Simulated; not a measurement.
# Single-point calculation of SiClF2 (charge −1)

SiClF2, charge −1, computed with RHF-CCSD(T), frozen core/def2-TZVPPD.

The geometry comes from this level: PBE0-D4/def2-TZVPD.

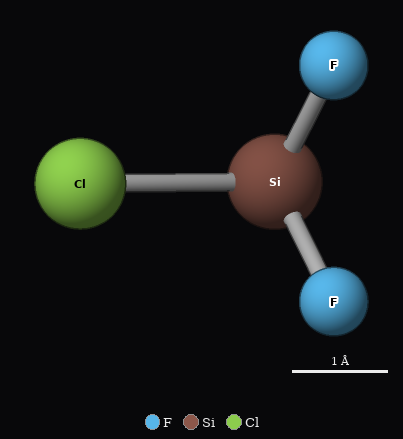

Fig. 1: The input geometry (ball-and-stick view, seen on its broad side).

**The input**
```yaml
crystal:
  periodic: [false, false, false]
  atoms:
    - {symbol: F, position_ang: [1.029499, -0.069692, 1.038833]}
    - {symbol: Si, position_ang: [0.075925, -1.116871, 0.178597]}
    - {symbol: F, position_ang: [-1.034071, -0.003820, -0.345769]}
    - {symbol: Cl, position_ang: [-1.126295, -1.863634, 1.934345]}
basis:
  gaussian: {orbitals: "def2-TZVPPD.json"}
total_charge: -1
correlation: {method: ccsd_t}
```

Run on 2 threads of Arm Neoverse V1, 23 GiB of memory available, shared host.

Launch command:
```bash
dft run in.yaml --threads 2 --pin off --events-out ev --progress --plain --max-ram 4352MiB
```

**Output**
```
Functional definition: HF
  name "HF"
  cite "Fock, Z. Phys. 61, 126 (1930) doi:10.1007/BF01340294"
  parent pbe
  exchange = exact_x
  correlation = 0
1094 factors; integrals over basis functions are off by at most 6.5e-4 eV
mean field evaluation 1: about -25785.1258 eV, gradient 1.9e1 eV
mean field evaluation 2: about -25785.2990 eV, gradient 2.0e1 eV
mean field evaluation 4: about -25786.2831 eV, gradient 2.2e0 eV
mean field evaluation 8: about -25786.3081 eV, gradient 2.6e-1 eV
mean field evaluation 16: about -25785.1260 eV, gradient 1.9e1 eV
mean field -25786.30861238 eV, -947.6293629171 hartree, gradient 6.3e-6 eV, S^2 0.000000; 0 other end points of the search recorded, 0 dependent functions left out
12 core orbitals not correlated: weight in the atoms' cores, before any rotation towards them, 1.000 or more for the frozen orbitals, at most 0.000 for the correlated occupied ones
reference -25786.30861238 eV, -947.6293629171 hartree; 13, 13 occupied and 154, 154 virtual orbitals, 1094 factors
second order -22.23356966 eV of doubles, -0.00000000 eV of singles
cycle   1  -22.22089701 eV  change    1.3e-2 eV  update   1.1e-1
cycle   2  -22.68882451 eV  change   -4.7e-1 eV  update   3.3e-2
cycle   3  -22.81087984 eV  change   -1.2e-1 eV  update   1.7e-2
cycle   4  -22.79324098 eV  change    1.8e-2 eV  update   4.0e-3
cycle   5  -22.78884641 eV  change    4.4e-3 eV  update   1.8e-3
cycle   6  -22.79002863 eV  change   -1.2e-3 eV  update   6.2e-4
cycle   7  -22.78991801 eV  change    1.1e-4 eV  update   2.5e-4
cycle   8  -22.78973680 eV  change    1.8e-4 eV  update   8.6e-5
cycle   9  -22.78975770 eV  change   -2.1e-5 eV  update   3.2e-5
cycle  10  -22.78979028 eV  change   -3.3e-5 eV  update   1.2e-5
cycle  11  -22.78976994 eV  change    2.0e-5 eV  update   5.1e-6
```

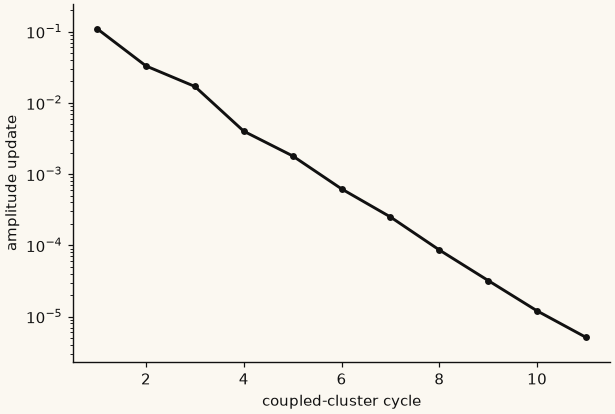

Fig. 2: Convergence of the coupled-cluster equations: amplitude update against the coupled-cluster cycle. The residual falls at every step.

```
perturbative correction -0.82248258 eV, -0.0302256774 hartree
Total energy: -25809.92086490 eV, -948.4970971925 hartree
```

**Results in brief**

```tsv
quantity	value
outcome	converged
total energy	−25809.9209 eV
mean-field energy	−25786.3086 eV
CCSD correlation	−22.7898 eV
(T) correction	−0.8225 eV
T1 diagnostic	0.013
SCF solution under orbital rotations	stable
wall time	53 s (CPU time 1.7 min)
peak memory	1.7 GiB
```
